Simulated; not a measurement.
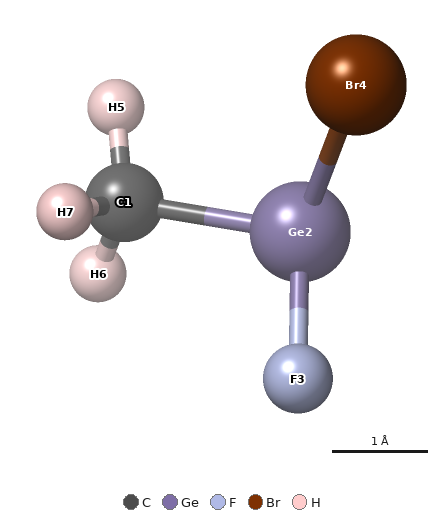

The input geometry (ball-and-stick view, seen at a tilt; atoms are numbered from 1 in the order of the input). Sticks mark near contacts. Bond lengths as drawn: Br–Ge 2.32 Å, C–Ge 1.96 Å, C–H 1.09 Å and F–Ge 1.75 Å.

# Molecular dynamics, with input and output: CH3BrFGe (part 1 of 3)

- system: CH3BrFGe, multiplicity 2, SMILES [CH3][Ge]([F])[Br]
- method: UKS revPBE-d3bj/6-31G*

The geometry comes from this level: PBE0-D4/def2-TZVP. Figures and captions count atoms from 1; the log counts them from 0 in places.

## Input file
```yaml
crystal:
  periodic: [false, false, false]
  atoms:
    - {symbol: C, position_ang: [-0.079591, 0.910387, -0.064255]}
    - {symbol: Ge, position_ang: [-0.325424, -0.931599, 0.568623]}
    - {symbol: F, position_ang: [1.220977, -1.398798, 1.230271]}
    - {symbol: Br, position_ang: [-0.676718, -2.342890, -1.237154]}
    - {symbol: H, position_ang: [-0.973559, 1.234186, -0.595002]}
    - {symbol: H, position_ang: [0.115267, 1.560036, 0.788297]}
    - {symbol: H, position_ang: [0.780148, 0.900678, -0.736580]}
basis:
  gaussian: {orbitals: "6-31G*"}
magnetization: {spin_polarized: true, initial_magnetization: 1}
hamiltonian: {xc: {name: revPBE}, dispersion: d3bj}
md: {timestep: 2 fs, n_steps: 50, ensemble: nvt_nose_hoover, temperature: 300, initial_velocities: maxwell_boltzmann, seed: 4}
```

Hardware: 2 CPU threads, shared host.

Run as:
```bash
dft run in.yaml --threads 2 --pin off --events-out ev --progress --plain --max-ram 31744MiB --backend cpu
```

## The program's output
```
Functional definition: revPBE
  name "revPBE"
  cite "Zhang & Yang, Phys. Rev. Lett. 80, 890 (1998) doi:10.1103/PhysRevLett.80.890"
  cite "Perdew, Burke & Ernzerhof, Phys. Rev. Lett. 77, 3865 (1996) doi:10.1103/PhysRevLett.77.3865"
  parameter kappa = 1.245
  parameter beta = 0.06672455060314922
  exchange = pbe_x(kappa = kappa, mu = beta*pi^2/3)
  correlation = pbe_c(beta = beta)
1140 factors; their error is unknown
mean field evaluation 1: about -130334.5055 eV, gradient 4.2e1 eV
mean field evaluation 2: about -130311.7145 eV, gradient 8.4e1 eV
mean field evaluation 4: about -130341.4308 eV, gradient 6.3e0 eV
mean field evaluation 8: about -130341.5969 eV, gradient 1.9e-1 eV
mean field evaluation 16: about -130341.5585 eV, gradient 1.9e-4 eV
mean field -130341.55850532 eV, -4789.9639263890 hartree, gradient 7.2e-5 eV, S^2 0.751733; 0 other end points of the search recorded, 0 dependent functions left out
the calculation of the forces begins
reference -130341.55854710 eV, -4789.9639279242 hartree; 43, 42 occupied and 63, 64 virtual orbitals, 1140 factors
md step     0: t =     0.00 fs  T =   300.0 K  F+E_penalty+E_count = -130341.90940383 eV  E_kin = 0.193890 eV  conserved = -130341.71551384 eV  (29 SCF iters)
these checks for a lower state are left out or cut short: starts, cluster_reference, orbital_swaps, neighbouring_geometries, increment
1140 factors; their error is unknown
mean field -130341.52236312 eV, -4789.9625981878 hartree, gradient 1.1e-5 eV, S^2 0.751794; 0 other end points of the search recorded, 0 dependent functions left out
the calculation of the forces begins
reference -130341.52240498 eV, -4789.9625997258 hartree; 43, 42 occupied and 63, 64 virtual orbitals, 1140 factors
md step     1: t =     2.00 fs  T =   248.8 K  F+E_penalty+E_count = -130341.87426545 eV  E_kin = 0.160807 eV  conserved = -130341.71346120 eV  (32 SCF iters, 3 dispersion substeps)
[... from here on the SCF iterations and repeated set-up lines of each step are left out, up to the last step ...]
md step     2: t =     4.00 fs  T =   145.3 K  F+E_penalty+E_count = -130341.80349374 eV  E_kin = 0.093883 eV  conserved = -130341.70963300 eV  (32 SCF iters, 3 dispersion substeps)
md step     3: t =     6.00 fs  T =    82.2 K  F+E_penalty+E_count = -130341.75912715 eV  E_kin = 0.053110 eV  conserved = -130341.70607903 eV  (33 SCF iters, 3 dispersion substeps)
md step     4: t =     8.00 fs  T =   121.1 K  F+E_penalty+E_count = -130341.78837144 eV  E_kin = 0.078298 eV  conserved = -130341.71020974 eV  (34 SCF iters, 3 dispersion substeps)
md step     5: t =    10.00 fs  T =   193.8 K  F+E_penalty+E_count = -130341.83715263 eV  E_kin = 0.125250 eV  conserved = -130341.71220341 eV  (32 SCF iters, 3 dispersion substeps)
md step     6: t =    12.00 fs  T =   243.7 K  F+E_penalty+E_count = -130341.87113532 eV  E_kin = 0.157480 eV  conserved = -130341.71422234 eV  (33 SCF iters, 3 dispersion substeps)
md step     7: t =    14.00 fs  T =   224.8 K  F+E_penalty+E_count = -130341.85883204 eV  E_kin = 0.145320 eV  conserved = -130341.71439021 eV  (32 SCF iters, 3 dispersion substeps)
md step     8: t =    16.00 fs  T =   152.0 K  F+E_penalty+E_count = -130341.80549414 eV  E_kin = 0.098216 eV  conserved = -130341.70843342 eV  (32 SCF iters, 3 dispersion substeps)
md step     9: t =    18.00 fs  T =   125.1 K  F+E_penalty+E_count = -130341.78936785 eV  E_kin = 0.080869 eV  conserved = -130341.70989183 eV  (33 SCF iters, 3 dispersion substeps)
md step    10: t =    20.00 fs  T =   137.5 K  F+E_penalty+E_count = -130341.79763360 eV  E_kin = 0.088895 eV  conserved = -130341.71039783 eV  (33 SCF iters, 3 dispersion substeps)
md step    11: t =    22.00 fs  T =   177.0 K  F+E_penalty+E_count = -130341.82320267 eV  E_kin = 0.114423 eV  conserved = -130341.71080333 eV  (32 SCF iters, 3 dispersion substeps)
md step    12: t =    24.00 fs  T =   209.5 K  F+E_penalty+E_count = -130341.84887039 eV  E_kin = 0.135380 eV  conserved = -130341.71600356 eV  (33 SCF iters, 3 dispersion substeps)
md step    13: t =    26.00 fs  T =   170.6 K  F+E_penalty+E_count = -130341.81727377 eV  E_kin = 0.110248 eV  conserved = -130341.71005421 eV  (34 SCF iters, 3 dispersion substeps)
md step    14: t =    28.00 fs  T =   144.0 K  F+E_penalty+E_count = -130341.79945893 eV  E_kin = 0.093072 eV  conserved = -130341.70987846 eV  (34 SCF iters, 3 dispersion substeps)
md step    15: t =    30.00 fs  T =   146.0 K  F+E_penalty+E_count = -130341.80202910 eV  E_kin = 0.094343 eV  conserved = -130341.71164606 eV  (33 SCF iters, 3 dispersion substeps)
md step    16: t =    32.00 fs  T =   163.5 K  F+E_penalty+E_count = -130341.80933377 eV  E_kin = 0.105691 eV  conserved = -130341.70814652 eV  (33 SCF iters, 3 dispersion substeps)
md step    17: t =    34.00 fs  T =   209.3 K  F+E_penalty+E_count = -130341.84600532 eV  E_kin = 0.135279 eV  conserved = -130341.71593291 eV  (34 SCF iters, 3 dispersion substeps)
md step    18: t =    36.00 fs  T =   191.8 K  F+E_penalty+E_count = -130341.82823684 eV  E_kin = 0.123970 eV  conserved = -130341.71026591 eV  (33 SCF iters, 3 dispersion substeps)
md step    19: t =    38.00 fs  T =   176.8 K  F+E_penalty+E_count = -130341.81673523 eV  E_kin = 0.114262 eV  conserved = -130341.70924081 eV  (32 SCF iters, 3 dispersion substeps)
md step    20: t =    40.00 fs  T =   193.2 K  F+E_penalty+E_count = -130341.82928040 eV  E_kin = 0.124896 eV  conserved = -130341.71196710 eV  (32 SCF iters, 3 dispersion substeps)
md step    21: t =    42.00 fs  T =   221.3 K  F+E_penalty+E_count = -130341.84135394 eV  E_kin = 0.143028 eV  conserved = -130341.70686669 eV  (33 SCF iters, 3 dispersion substeps)
md step    22: t =    44.00 fs  T =   293.3 K  F+E_penalty+E_count = -130341.89608305 eV  E_kin = 0.189537 eV  conserved = -130341.71631743 eV  (33 SCF iters, 3 dispersion substeps)
md step    23: t =    46.00 fs  T =   287.5 K  F+E_penalty+E_count = -130341.88816798 eV  E_kin = 0.185814 eV  conserved = -130341.71353168 eV  (33 SCF iters, 3 dispersion substeps)
md step    24: t =    48.00 fs  T =   222.9 K  F+E_penalty+E_count = -130341.84194699 eV  E_kin = 0.144045 eV  conserved = -130341.71033452 eV  (33 SCF iters, 3 dispersion substeps)
md step    25: t =    50.00 fs  T =   158.7 K  F+E_penalty+E_count = -130341.80175882 eV  E_kin = 0.102591 eV  conserved = -130341.71257078 eV  (33 SCF iters, 3 dispersion substeps)
md step    26: t =    52.00 fs  T =   103.8 K  F+E_penalty+E_count = -130341.75675672 eV  E_kin = 0.067091 eV  conserved = -130341.70377280 eV  (33 SCF iters, 3 dispersion substeps)
md step    27: t =    54.00 fs  T =   166.3 K  F+E_penalty+E_count = -130341.80490527 eV  E_kin = 0.107491 eV  conserved = -130341.71229785 eV  (33 SCF iters, 3 dispersion substeps)
md step    28: t =    56.00 fs  T =   231.4 K  F+E_penalty+E_count = -130341.84842386 eV  E_kin = 0.149574 eV  conserved = -130341.71493244 eV  (33 SCF iters, 3 dispersion substeps)
md step    29: t =    58.00 fs  T =   224.4 K  F+E_penalty+E_count = -130341.83838530 eV  E_kin = 0.145006 eV  conserved = -130341.71087753 eV  (33 SCF iters, 3 dispersion substeps)
md step    30: t =    60.00 fs  T =   192.2 K  F+E_penalty+E_count = -130341.82053584 eV  E_kin = 0.124233 eV  conserved = -130341.71513483 eV  (32 SCF iters, 3 dispersion substeps)
md step    31: t =    62.00 fs  T =    99.9 K  F+E_penalty+E_count = -130341.75160211 eV  E_kin = 0.064587 eV  conserved = -130341.70681733 eV  (32 SCF iters, 3 dispersion substeps)
md step    32: t =    64.00 fs  T =    79.4 K  F+E_penalty+E_count = -130341.73705649 eV  E_kin = 0.051299 eV  conserved = -130341.70619176 eV  (34 SCF iters, 3 dispersion substeps)
md step    33: t =    66.00 fs  T =   157.1 K  F+E_penalty+E_count = -130341.79217936 eV  E_kin = 0.101536 eV  conserved = -130341.71196562 eV  (32 SCF iters, 3 dispersion substeps)
md step    34: t =    68.00 fs  T =   233.4 K  F+E_penalty+E_count = -130341.83795284 eV  E_kin = 0.150822 eV  conserved = -130341.70997849 eV  (33 SCF iters, 3 dispersion substeps)
md step    35: t =    70.00 fs  T =   301.2 K  F+E_penalty+E_count = -130341.88591881 eV  E_kin = 0.194657 eV  conserved = -130341.71624800 eV  (32 SCF iters, 3 dispersion substeps)
md step    36: t =    72.00 fs  T =   262.1 K  F+E_penalty+E_count = -130341.85626933 eV  E_kin = 0.169415 eV  conserved = -130341.71412054 eV  (33 SCF iters, 3 dispersion substeps)
md step    37: t =    74.00 fs  T =   156.2 K  F+E_penalty+E_count = -130341.77904846 eV  E_kin = 0.100982 eV  conserved = -130341.70705666 eV  (32 SCF iters, 3 dispersion substeps)
md step    38: t =    76.00 fs  T =   109.6 K  F+E_penalty+E_count = -130341.74886279 eV  E_kin = 0.070828 eV  conserved = -130341.70816159 eV  (31 SCF iters, 3 dispersion substeps)
md step    39: t =    78.00 fs  T =   131.2 K  F+E_penalty+E_count = -130341.76052835 eV  E_kin = 0.084784 eV  conserved = -130341.70695045 eV  (33 SCF iters, 3 dispersion substeps)
md step    40: t =    80.00 fs  T =   218.7 K  F+E_penalty+E_count = -130341.82077012 eV  E_kin = 0.141360 eV  conserved = -130341.71224761 eV  (33 SCF iters, 3 dispersion substeps)
md step    41: t =    82.00 fs  T =   271.5 K  F+E_penalty+E_count = -130341.85495692 eV  E_kin = 0.175469 eV  conserved = -130341.71466540 eV  (33 SCF iters, 3 dispersion substeps)
md step    42: t =    84.00 fs  T =   241.1 K  F+E_penalty+E_count = -130341.82860077 eV  E_kin = 0.155840 eV  conserved = -130341.71042169 eV  (32 SCF iters, 3 dispersion substeps)
md step    43: t =    86.00 fs  T =   184.9 K  F+E_penalty+E_count = -130341.78932029 eV  E_kin = 0.119492 eV  conserved = -130341.70959331 eV  (32 SCF iters, 3 dispersion substeps)
md step    44: t =    88.00 fs  T =   143.8 K  F+E_penalty+E_count = -130341.75759981 eV  E_kin = 0.092966 eV  conserved = -130341.70606579 eV  (33 SCF iters, 3 dispersion substeps)
md step    45: t =    90.00 fs  T =   178.6 K  F+E_penalty+E_count = -130341.78044068 eV  E_kin = 0.115445 eV  conserved = -130341.70811773 eV  (32 SCF iters, 3 dispersion substeps)
md step    46: t =    92.00 fs  T =   246.0 K  F+E_penalty+E_count = -130341.82612005 eV  E_kin = 0.159010 eV  conserved = -130341.71251585 eV  (33 SCF iters, 3 dispersion substeps)
md step    47: t =    94.00 fs  T =   273.5 K  F+E_penalty+E_count = -130341.83880637 eV  E_kin = 0.176772 eV  conserved = -130341.71027744 eV  (32 SCF iters, 3 dispersion substeps)
md step    48: t =    96.00 fs  T =   270.2 K  F+E_penalty+E_count = -130341.83457684 eV  E_kin = 0.174613 eV  conserved = -130341.71120768 eV  (33 SCF iters, 3 dispersion substeps)
md step    49: t =    98.00 fs  T =   240.4 K  F+E_penalty+E_count = -130341.80878937 eV  E_kin = 0.155362 eV  conserved = -130341.70751730 eV  (33 SCF iters, 3 dispersion substeps)
these checks for a lower state are left out or cut short: starts, cluster_reference, orbital_swaps, neighbouring_geometries, increment
1140 factors; their error is unknown
mean field -130341.47509596 eV, -4789.9608611514 hartree, gradient 2.4e-5 eV, S^2 0.752235; 0 other end points of the search recorded, 0 dependent functions left out
the calculation of the forces begins
reference -130341.47513773 eV, -4789.9608626865 hartree; 43, 42 occupied and 63, 64 virtual orbitals, 1140 factors
1140 factors; their error is unknown
mean field evaluation 416: about -130339.6198 eV, gradient 2.1e1 eV
mean field -130341.47509596 eV, -4789.9608611514 hartree, gradient 2.4e-5 eV, S^2 0.752235; 1 other end points of the search recorded, 0 dependent functions left out
the calculation of the forces begins
reference -130341.47513773 eV, -4789.9608626865 hartree; 43, 42 occupied and 63, 64 virtual orbitals, 1140 factors
md step    50: t =   100.00 fs  T =   252.3 K  F+E_penalty+E_count = -130341.81289582 eV  E_kin = 0.163051 eV  conserved = -130341.70671677 eV  (32 SCF iters, 3 dispersion substeps)
```

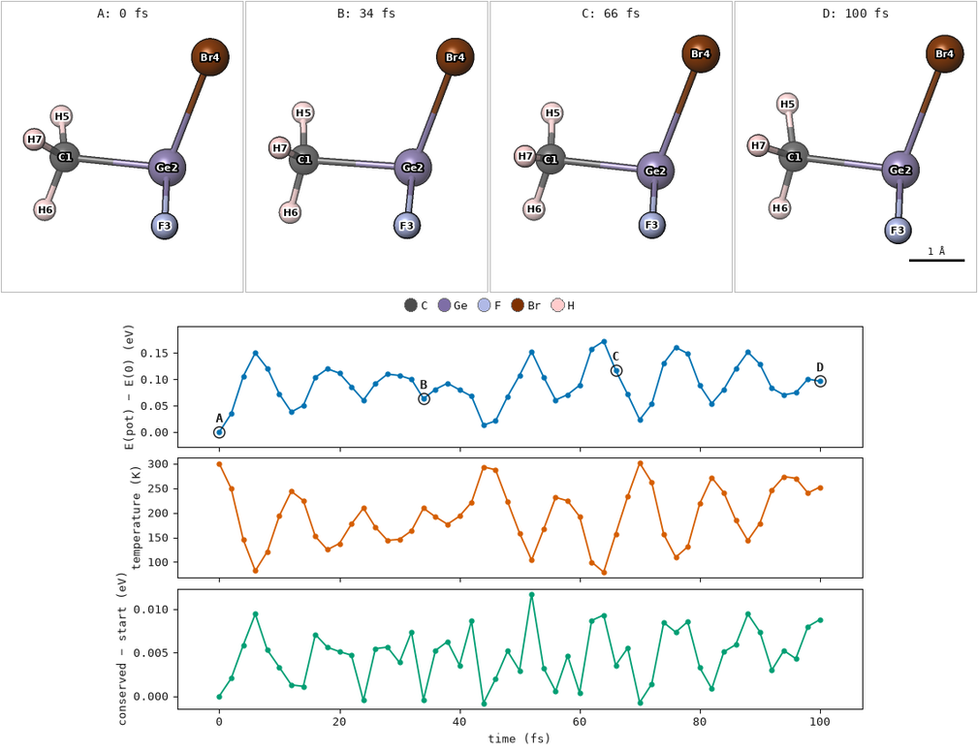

Frames of the molecular dynamics (ball-and-stick, seen at a tilt) above the curves, on which the letters mark them. The trajectory kept here has 51 frames over 100 fs. The temperature starts at 300 K, ranges from 79 to 301 K and averages 197 K over the second half. The potential energy ends 0.097 eV above its first value. The conserved quantity stays within 0.013 eV. After an unweighted best fit of the last frame on the first, the root-mean-square displacement is 0.15 Å.

```
Total energy: -130341.81293759 eV, -4789.9732766024 hartree
Atom 0 at    -0.102450     1.012138    -0.087368 Å, force     0.537084    -0.222939    -0.713764 eV/Å
Atom 1 at    -0.301407    -0.925930     0.604474 Å, force    -0.423277     0.440053    -0.677360 eV/Å
Atom 2 at     1.245593    -1.376098     1.312032 Å, force     0.345439    -0.077422     0.111380 eV/Å
Atom 3 at    -0.700543    -2.372247    -1.283194 Å, force     0.090612     0.193836     0.234811 eV/Å
Atom 4 at    -0.847394     1.223334    -0.891547 Å, force    -0.300257    -0.045133     0.926189 eV/Å
Atom 5 at    -0.117707     1.658450     0.825033 Å, force    -0.105888    -0.098182    -0.765672 eV/Å
Atom 6 at     0.853502     1.091475    -0.676003 Å, force    -0.143714    -0.190213     0.884417 eV/Å
Dipole moment:    -0.158427     0.589942     0.094583 e Å
```

## Trajectory as extended XYZ (Å, eV, eV/Å), 51 frames, from step=0 to step=50
```
7
Properties=species:S:1:pos:R:3:forces:R:3 step=0 time_fs=0.0 energy=-130341.90940 temperature=300.0
C    -0.0796    0.9104   -0.0643    0.0240   0.1576  -0.1180
Ge   -0.3254   -0.9316    0.5686   -0.6326   0.0606   0.4255
F     1.2210   -1.3988    1.2303    0.7119  -0.2057   0.3567
Br   -0.6767   -2.3429   -1.2372   -0.1342  -0.3571  -0.5462
H    -0.9736    1.2342   -0.5950   -0.3133   0.1070  -0.1844
H     0.1153    1.5600    0.7883    0.0615   0.2187   0.3012
H     0.7801    0.9007   -0.7366    0.2828   0.0190  -0.2348
7
Properties=species:S:1:pos:R:3:forces:R:3 step=1 time_fs=2.0 energy=-130341.87427 temperature=248.8
C    -0.0749    0.9244   -0.0624    0.0930  -0.5091  -0.8731
Ge   -0.3265   -0.9346    0.5680   -0.7982   0.2380   0.2792
F     1.2170   -1.3961    1.2229    0.8939  -0.2606   0.4409
Br   -0.6757   -2.3418   -1.2347   -0.1501  -0.4227  -0.6149
H    -0.9567    1.2200   -0.6440   -0.1982   0.2214   0.2574
H     0.1144    1.5021    0.8340    0.0747   0.6127   0.2010
H     0.7803    0.8859   -0.7637    0.0849   0.1203   0.3096
```

The run behind this (7 atoms in its input) took 1.9 min of wall time on 2 threads of AMD EPYC 7R13. The machine was shared, so the time is rough. The program was a development build.
